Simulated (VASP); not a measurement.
## Gd (Gadolinium): phonons from a supercell

How does the lattice of Gd (Gadolinium) vibrate? The start is a cell from a database of measured crystal structures.

Main program and level: VASP 6.6.1; LDA, 4f electrons in the core; plane waves and PAW (Gd_3).

### 1. The structure

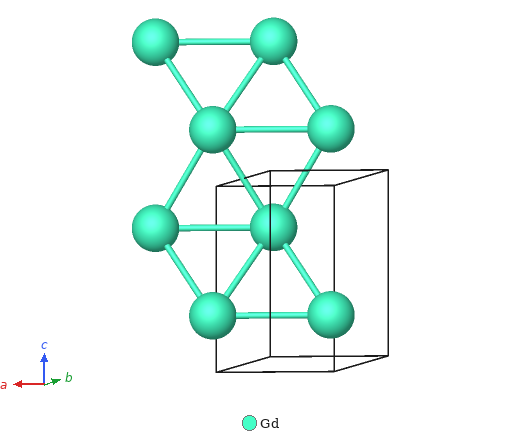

Start, viewed from a free direction; gadolinium teal. 2×1×2 cells are drawn.

### 2. Relax the host

Cell and atoms are relaxed first, so that later runs start from this functional's own cell.

File INCAR:

```
SYSTEM = Gd
PREC = Accurate
ENCUT = 350
EDIFF = 1E-06
NELM = 120
ISMEAR = 1
SIGMA = 0.15
LREAL = .FALSE.
ALGO = Normal
GGA = CA
NBANDS = 15
LASPH = .TRUE.
LORBIT = 11
LWAVE = .FALSE.
LCHARG = .FALSE.
KPAR = 4
IBRION = 2
NSW = 40
ISIF = 3
EDIFFG = -0.02
POTIM = 0.4
```

File POSCAR:

```
Gd
1.0
    3.6360000000      0.0000000000      0.0000000000
   -1.8180000000      3.1488683682      0.0000000000
    0.0000000000      0.0000000000      5.7826000000
Gd
2
Direct
    0.6666666667      0.3333333333      0.7500000000
    0.3333333333      0.6666666667      0.2500000000
```

File KPOINTS:

```
Automatic mesh
0
Gamma
10 10 6
0 0 0
```

Potentials, in the order of the species: Gd_3 (PBE family, release 64).

The run is started by

```
> mpirun -np 4 vasp_std
```

The program printed:

```text
[banner, memory and clock lines left out]
running    4 mpi-ranks, on    1 nodes
 distrk:  each k-point on    1 cores,    4 groups
 distr:  one band on    1 cores,    1 groups

 POSCAR found type information on POSCAR Gd
 POSCAR found :  1 types and       2 ions
|                                                                             |
|               ----> ADVICE to this user running VASP <----                  |
|                                                                             |
|     You enforced a specific xc type in the INCAR file but a different       |
|     [... a line on the potential file left out ...]
|     I HOPE YOU KNOW WHAT YOU ARE DOING!                                     |
|                                                                             |

 LDA part: xc-table for (Slater(with rela. corr.)+CA(PZ))
 , standard interpolation
 POSCAR, INCAR and KPOINTS ok, starting setup
 FFT: planning ... GRIDC
 FFT: planning ... GRID_SOFT
 FFT: planning ... GRID
 WAVECAR not read
 entering main loop
       N       E                     dE             d eps       ncg     rms          rms(c)
DAV:   1     0.321163808263E+02    0.32116E+02   -0.71088E+03  1680   0.788E+02
DAV:   2    -0.921860705388E+01   -0.41335E+02   -0.40014E+02  2065   0.183E+02
DAV:   3    -0.104185860653E+02   -0.12000E+01   -0.11415E+01  2310   0.209E+01
DAV:   4    -0.104349735513E+02   -0.16387E-01   -0.16340E-01  2074   0.273E+00
DAV:   5    -0.104353873676E+02   -0.41382E-03   -0.41375E-03  2599   0.300E-01    0.217E+01
DAV:   6    -0.104231228466E+02    0.12265E-01   -0.29750E-02  1897   0.113E+00    0.130E+01
DAV:   7    -0.104267257797E+02   -0.36029E-02   -0.51016E-02  2009   0.148E+00    0.226E-01
DAV:   8    -0.104260367799E+02    0.68900E-03   -0.35675E-03  2254   0.395E-01    0.427E-02
DAV:   9    -0.104260408700E+02   -0.40901E-05   -0.22912E-04  2508   0.934E-02    0.295E-02
DAV:  10    -0.104260388352E+02    0.20348E-05   -0.16446E-05  2257   0.254E-02    0.218E-02
DAV:  11    -0.104260386364E+02    0.19879E-06   -0.13281E-06  1752   0.778E-03
   1 F= -.10426039E+02 E0= -.10425286E+02  d E =-.104260E+02
 curvature:   0.00 expect dE= 0.000E+00 dE for cont linesearch  0.000E+00
 trial: gam= 0.00000 g(F)=  0.421E-48 g(S)=  0.194E+00 ort = 0.000E+00 (trialstep = 0.100E+01)
 search vector abs. value=  0.194E+00
 bond charge predicted
       N       E                     dE             d eps       ncg     rms          rms(c)
DAV:   1    -0.113197882784E+02   -0.89375E+00   -0.15361E+01  1680   0.270E+01    0.439E+00
DAV:   2    -0.107608330706E+02    0.55896E+00   -0.11198E+00  1708   0.769E+00    0.220E+00
DAV:   3    -0.105351445086E+02    0.22569E+00   -0.69806E-01  1855   0.570E+00    0.943E-01
DAV:   4    -0.105371488512E+02   -0.20043E-02   -0.27411E-02  2212   0.118E+00    0.752E-01
DAV:   5    -0.105366907009E+02    0.45815E-03   -0.47773E-03  1899   0.362E-01    0.596E-02
DAV:   6    -0.105366943131E+02   -0.36122E-05   -0.32463E-04  2432   0.100E-01    0.601E-02
DAV:   7    -0.105366831798E+02    0.11133E-04   -0.41197E-05  2142   0.443E-02    0.970E-03
DAV:   8    -0.105366836068E+02   -0.42699E-06   -0.19749E-06  2025   0.102E-02
   2 F= -.10536684E+02 E0= -.10535704E+02  d E =-.110645E+00
[...]
3 F= -.10537774E+02 E0= -.10536826E+02  d E =-.111735E+00
[...]
4 F= -.10537768E+02 E0= -.10536827E+02  d E =-.111730E+00
[...]
5 F= -.10538021E+02 E0= -.10537069E+02  d E =-.252393E-03
 trial-energy change:   -0.000252  1 .order   -0.000256   -0.000300   -0.000213
 step:   3.5360(harm=  3.5360)  dis= 0.00000  next Energy=   -10.538286 (dE=-0.517E-03)
 bond charge predicted
       N       E                     dE             d eps       ncg     rms          rms(c)
DAV:   1    -0.105411316417E+02   -0.31109E-02   -0.13319E-01  1687   0.231E+00    0.234E-01
DAV:   2    -0.105390646567E+02    0.20670E-02   -0.25370E-03  2205   0.365E-01    0.151E-01
DAV:   3    -0.105382640382E+02    0.80062E-03   -0.10038E-03  2254   0.215E-01    0.734E-02
DAV:   4    -0.105382628869E+02    0.11513E-05   -0.13038E-04  2318   0.711E-02    0.392E-02
DAV:   5    -0.105382626632E+02    0.22368E-06   -0.31781E-06  2388   0.108E-02
   6 F= -.10538263E+02 E0= -.10537272E+02  d E =-.494318E-03
 curvature:  -1.79 expect dE=-0.579E-04 dE for cont linesearch -0.473E-07
 trial: gam= 0.00645 g(F)=  0.385E-48 g(S)=  0.324E-04 ort = 0.280E-05 (trialstep = 0.153E+01)
 search vector abs. value=  0.324E-04
 reached required accuracy - stopping structural energy minimisation
```

The job ended after 17 s (4 MPI ranks of AMD EPYC 9R14 (Zen 4), shared host; peak memory 0.56 GiB; 67 s of CPU time).

The logs omit lines about the potential files and the build; timing stands in the text.

Parts of OUTCAR (step 2):

```text
ion  position               nearest neighbor table
   1  0.667  0.333  0.750-   2 3.57   2 3.57   2 3.57   2 3.57   2 3.57   2 3.57
   2  0.333  0.667  0.250-   1 3.57   1 3.57   1 3.57   1 3.57   1 3.57   1 3.57

  LATTYP: Found a hexagonal cell.
 ALAT       =     3.6360000000
 C/A-ratio  =     1.5903740374

 Subroutine GETGRP returns: Found 24 space group operations
 (whereof 12 operations were pure point group operations)

The static configuration has the point symmetry D_3d.
 The point group associated with its full space group is D_6h.

 Found     56 irreducible k-points:

   k-points           NKPTS =     56   k-points in BZ     NKDIM =     56   number of bands    NBANDS=     15

   dimension x,y,z NGX =    24 NGY =   24 NGZ =   36
   dimension x,y,z NGXF=    48 NGYF=   48 NGZF=   72

   ENCUT  =  350.0 eV  25.72 Ry    5.07 a.u.   5.55  5.55  8.82*2*pi/ulx,y,z

   NELECT =      18.0000    total number of electrons

 k-points in reciprocal lattice and weights: Automatic mesh
   0.00000000  0.00000000  0.00000000       0.002
   0.10000000  0.00000000  0.00000000       0.010
   0.20000000  0.00000000  0.00000000       0.010
   0.30000000  0.00000000  0.00000000       0.010
   0.40000000  0.00000000  0.00000000       0.010
   0.50000000  0.00000000  0.00000000       0.005
   0.10000000  0.10000000  0.00000000       0.010
   0.20000000  0.10000000  0.00000000       0.020
   0.30000000  0.10000000  0.00000000       0.020
[...]
0.40000000  0.20000000  0.50000000       0.010
   0.30000000  0.30000000  0.50000000       0.010

 average (electrostatic) potential at core
       1 -35.3122       2 -35.3122

 E-fermi :   3.5960

 k-point     1 :       0.0000    0.0000    0.0000
  band No.  band energies     occupation
    ...
      4     -17.4582      2.00000
      5     -17.4582      2.00000
      6     -17.4142      2.00000
      7      -1.2826      2.00000
      8       1.2561      2.00000
      9       5.2985     -0.00000
     10       5.2985     -0.00000
     11       5.4917     -0.00000
     12       5.6018     -0.00000
     13       6.0464     -0.00000
    ...

 k-point     2 :       0.1000    0.0000    0.0000
  band No.  band energies     occupation
    ...
      4     -17.5423      2.00000
      5     -17.4686      2.00000
      6     -17.4292      2.00000
      7      -1.0011      2.00000
      8       1.5259      2.00000
      9       4.7162     -0.00000
     10       5.1127     -0.00000
     11       5.5658     -0.00000
     12       5.7357     -0.00000
     13       5.9518     -0.00000
    ...

 k-point     3 :       0.2000    0.0000    0.0000
  band No.  band energies     occupation
    ...
      4     -17.7081      2.00000
      5     -17.4983      2.00000
      6     -17.4749      2.00000
      7      -0.2434      2.00000
      8       2.1413      2.00000
      9       4.0517     -0.00015
     10       4.0991     -0.00002
     11       5.1932     -0.00000
     12       5.9447     -0.00000
     13       5.9636     -0.00000
    ...

  Total        0.0211574      0.0211574      0.0279516      0.0000000      0.0000000     -0.0000000
  in kB        0.5785184      0.5785184      0.7642942      0.0000000      0.0000000     -0.0000000
  external PRESSURE =       0.6404437 kB  Pullay stress =       0.0000000 kB

  energy-cutoff  :      350.00
  volume of cell :       58.59
      direct lattice vectors                 reciprocal lattice vectors
     3.485674332 -0.000000000 -0.000000000     0.286888534  0.165635172 -0.000000000
    -1.742837166  3.018682521 -0.000000000    -0.000000000  0.331270345 -0.000000000
    -0.000000000  0.000000000  5.568673607     0.000000000  0.000000000  0.179575976

 POSITION                                       TOTAL-FORCE (eV/Angst)
 -----------------------------------------------------------------------------------
      1.74284      1.00623      4.17651        -0.000000      0.000000      0.000000
     -0.00000      2.01246      1.39217         0.000000     -0.000000      0.000000
 -----------------------------------------------------------------------------------
    total drift:                                0.000000     -0.000000      0.000000

  FREE ENERGIE OF THE ION-ELECTRON SYSTEM (eV)
  ---------------------------------------------------
  free  energy   TOTEN  =       -10.5382626632 eV

  energy  without entropy=      -10.5352902776  energy(sigma->0) =      -10.53727187

 reached required accuracy - stopping structural energy minimisation

 total charge
# of ion       s       p       d       tot
------------------------------------------
    1        0.367   6.261   1.269   7.897
    2        0.367   6.261   1.269   7.897
--------------------------------------------------
tot          0.735  12.522   2.538  15.795

[... 3 further parts left out ...]
```

The data set Gd_3 holds the 4f electrons frozen in the core, so no f bands or f moments appear. The k-mesh is coarse for a metal. The PAW data sets were made with PBE, a small mismatch for LDA. After so large a change of volume the plane waves of the start cell no longer fit, so the final stress carries a basis-set error. The run keeps the 24 symmetry operations of its start, so it cannot find a distortion of lower symmetry.

Relaxation path:

```
step  energy less that of the first step (eV)  largest force (eV/Å)  pressure (GPa)  volume (Å³)
   1                                   0.0000                0.0000           -4.42        66.21
   2                                  -0.1106                0.0000           -0.50        59.45
   3                                  -0.1117                0.0000           -0.08        58.83
   4                                  -0.1117                0.0000            0.03        58.69
   5                                  -0.1120                0.0000            0.05        58.66
   6                                  -0.1122                0.0000            0.06        58.59
```

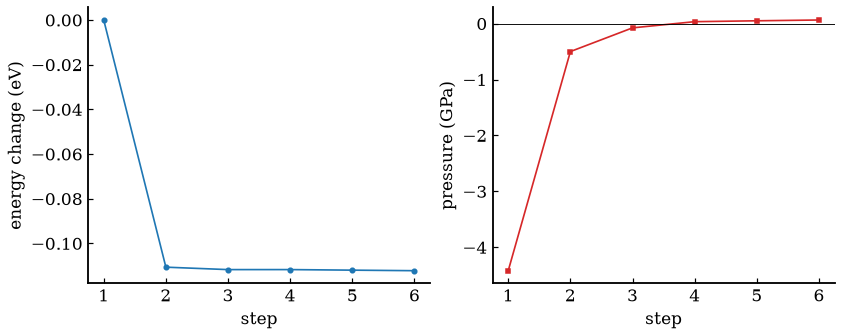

Energy and pressure along the relaxation.

```
conventional cell, symmetrised  before  after   change
                         a (Å)   3.636  3.486   -4.1 %
                         b (Å)   3.636  3.486   -4.1 %
                         c (Å)   5.783  5.569   -3.7 %
              volume (Å³/atom)   33.10  29.30  -11.5 %
```

The relaxed structure:

```
Gd
1.0
     3.48567    0.00000    0.00000
    -1.74284    3.01868    0.00000
     0.00000    0.00000    5.56867
Gd
2
Direct
  0.66667 0.33333 0.75000
  0.33333 0.66667 0.25000
```

Numbers from this step:

* electronic cycles: 40
* electrons: 18
* free energy (TOTEN): -10.54 eV
* energy at zero smearing: -10.54 eV
* Fermi energy: 3.596 eV
* pressure: 0.06404 GPa
* metallic: yes

The run ended after 6 ionic steps, 0.112 eV below its first step, once forces and stress met EDIFFG = -0.02.

An edge changed by 4 % against the database cell. In a metal the coarse mesh may share the blame.

### 3. Relax the host again, on a new basis

The volume changed by more than 5 %, so the plane waves of the start no longer fit; a second relaxation removes that error.

Edit INCAR of step 2 so:

```diff
@@ -17,3 +17,3 @@
 IBRION = 2
-NSW = 40
+NSW = 30
 ISIF = 3
```

File POSCAR:

```
Gd
1.0
    3.4856743319      0.0000000000      0.0000000000
   -1.7428371659      3.0186825208      0.0000000000
    0.0000000000      0.0000000000      5.5686736067
Gd
2
Direct
    0.6666666667      0.3333333333      0.7500000000
    0.3333333333      0.6666666667      0.2500000000
```

File KPOINTS:

```
Automatic mesh
0
Gamma
11 11 6
0 0 0
```

The run is started by

```
> mpirun -np 4 vasp_std
```

The program printed:

```text
[banner, memory and clock lines left out]
running    4 mpi-ranks, on    1 nodes
 distrk:  each k-point on    1 cores,    4 groups
 distr:  one band on    1 cores,    1 groups

 POSCAR found type information on POSCAR Gd
 POSCAR found :  1 types and       2 ions
 [... a notice as in an earlier step ...]

 LDA part: xc-table for (Slater(with rela. corr.)+CA(PZ))
 , standard interpolation
 POSCAR, INCAR and KPOINTS ok, starting setup
 FFT: planning ... GRIDC
 FFT: planning ... GRID_SOFT
 FFT: planning ... GRID
 WAVECAR not read
 entering main loop
       N       E                     dE             d eps       ncg     rms          rms(c)
DAV:   1     0.343053922066E+02    0.34305E+02   -0.71528E+03  1920   0.803E+02
DAV:   2    -0.935648490739E+01   -0.43662E+02   -0.42396E+02  2361   0.192E+02
DAV:   3    -0.105265225409E+02   -0.11700E+01   -0.11399E+01  2522   0.213E+01
DAV:   4    -0.105414361063E+02   -0.14914E-01   -0.14900E-01  2451   0.257E+00
DAV:   5    -0.105417257771E+02   -0.28967E-03   -0.28955E-03  2686   0.242E-01    0.234E+01
DAV:   6    -0.105359211802E+02    0.58046E-02   -0.27943E-02  2228   0.114E+00    0.140E+01
DAV:   7    -0.105431215592E+02   -0.72004E-02   -0.48771E-02  2333   0.151E+00    0.250E-01
DAV:   8    -0.105424777195E+02    0.64384E-03   -0.35103E-03  2496   0.404E-01    0.478E-02
DAV:   9    -0.105424794866E+02   -0.17671E-05   -0.22641E-04  2919   0.956E-02    0.265E-02
DAV:  10    -0.105424771058E+02    0.23808E-05   -0.15034E-05  2459   0.256E-02    0.180E-02
DAV:  11    -0.105424769041E+02    0.20173E-06   -0.10991E-06  1976   0.745E-03
   1 F= -.10542477E+02 E0= -.10542090E+02  d E =-.105425E+02
 curvature:   0.00 expect dE= 0.000E+00 dE for cont linesearch  0.000E+00
 trial: gam= 0.00000 g(F)=  0.596E-49 g(S)=  0.357E-04 ort = 0.000E+00 (trialstep = 0.100E+01)
 search vector abs. value=  0.357E-04
 bond charge predicted
       N       E                     dE             d eps       ncg     rms          rms(c)
DAV:   1    -0.105425916094E+02   -0.11450E-03   -0.25697E-03  2088   0.340E-01    0.566E-02
DAV:   2    -0.105425269888E+02    0.64621E-04   -0.12294E-04  2599   0.792E-02    0.253E-02
DAV:   3    -0.105424981870E+02    0.28802E-04   -0.51819E-05  2410   0.490E-02    0.905E-03
DAV:   4    -0.105424974284E+02    0.75862E-06   -0.57987E-06  2613   0.168E-02
   2 F= -.10542497E+02 E0= -.10542113E+02  d E =-.205243E-04
 trial-energy change:   -0.000021  1 .order   -0.000020   -0.000036   -0.000005
 step:   1.1605(harm=  1.1605)  dis= 0.00000  next Energy=   -10.542498 (dE=-0.207E-04)
 reached required accuracy - stopping structural energy minimisation
```

Run time: 7.6 s. Hardware: 4 MPI ranks; peak memory 0.52 GiB; 28 s of CPU time.

Parts of OUTCAR (step 3):

```text
  LATTYP: Found a hexagonal cell.
 ALAT       =     3.4856743319
 C/A-ratio  =     1.5975886088

 Found     64 irreducible k-points:

   k-points           NKPTS =     64   k-points in BZ     NKDIM =     64   number of bands    NBANDS=     15

   ENCUT  =  350.0 eV  25.72 Ry    5.07 a.u.   5.32  5.32  8.49*2*pi/ulx,y,z

   NELECT =      18.0000    total number of electrons

 E-fermi :   3.5955

 k-point     1 :       0.0000    0.0000    0.0000
  band No.  band energies     occupation
    ...
      4     -17.4662      2.00000
      5     -17.4662      2.00000
      6     -17.4260      2.00000
      7      -1.2872      2.00000
      8       1.2526      2.00000
      9       5.2948     -0.00000
     10       5.2948     -0.00000
     11       5.4784     -0.00000
     12       5.5848     -0.00000
     13       6.0401     -0.00000
    ...

 k-point     2 :       0.0909   -0.0000    0.0000
  band No.  band energies     occupation
    ...
      4     -17.5362      2.00000
      5     -17.4748      2.00000
      6     -17.4383      2.00000
      7      -1.0537      2.00000
      8       1.4774      2.00000
      9       4.7784     -0.00000
     10       5.1763     -0.00000
     11       5.5157     -0.00000
     12       5.7672     -0.00000
     13       5.8987     -0.00000
    ...

  Total       -0.0124166     -0.0124166      0.0094865     -0.0000000      0.0000000      0.0000000
  in kB       -0.3391610     -0.3391610      0.2591249     -0.0000000      0.0000000      0.0000000
  external PRESSURE =      -0.1397323 kB  Pullay stress =       0.0000000 kB

  energy-cutoff  :      350.00
  volume of cell :       58.66
      direct lattice vectors                 reciprocal lattice vectors
     3.486066245  0.000000000  0.000000000     0.286856281  0.165616551  0.000000000
    -1.743033122  3.019021928 -0.000000000    -0.000000000  0.331233103 -0.000000000
    -0.000000000  0.000000000  5.573208271    -0.000000000  0.000000000  0.179429864

 POSITION                                       TOTAL-FORCE (eV/Angst)
 -----------------------------------------------------------------------------------
      1.74303      1.00634      4.17991        -0.000000     -0.000000      0.000000
     -0.00000      2.01268      1.39330         0.000000      0.000000      0.000000
 -----------------------------------------------------------------------------------
    total drift:                                0.000000     -0.000000      0.000000

  FREE ENERGIE OF THE ION-ELECTRON SYSTEM (eV)
  ---------------------------------------------------
  free  energy   TOTEN  =       -10.5424974284 eV

  energy  without entropy=      -10.5413434470  energy(sigma->0) =      -10.54211277

 total charge
# of ion       s       p       d       tot
------------------------------------------
    1        0.367   6.260   1.268   7.896
    2        0.367   6.260   1.268   7.896
--------------------------------------------------
tot          0.735  12.521   2.537  15.792

[... 4 parts as in an earlier step ...]

[... 7 further parts left out ...]
```

CONTCAR:

```
Gd
   1.00000000000000
     3.4860662450956301    0.0000000000000065    0.0000000000000000
    -1.7430331224978037    3.0190219275835095   -0.0000000000000000
    -0.0000000000000000    0.0000000000000000    5.5732082712303423
  Gd
     2
Direct
     0.6666666667000030    0.3333333332999970    0.7500000000000000
     0.3333333332999970    0.6666666667000030    0.2500000000000000
```

Little changed from the start: no atom moved by 0.005 Å and no cell edge by 0.1 %.

This step gave:

| Item | Value |
| --- | --- |
| electronic cycles | 15 |
| Fermi energy | 3.595 eV |
| pressure | -0.01397 GPa |

The run ended after 2 ionic steps, 0.000 eV below its first step, once forces and stress met EDIFFG = -0.02.

(Part 1 of 3 ends here.)

[Lines on the potential files, build, host, timing and source positions are cut from VASP's logs without a mark.]

[Logs are printed without paths, hosts, clocks, repeated set-up lines and the standing remarks that a program may print on its own settings, such as how far it seeks lower states.]

[Hosts, paths, dates, database ids (printed as entryN), source tags and the programs' standing remarks are cut or masked in the printed files.]

[Runs that stopped without an error message from VASP are left out.]
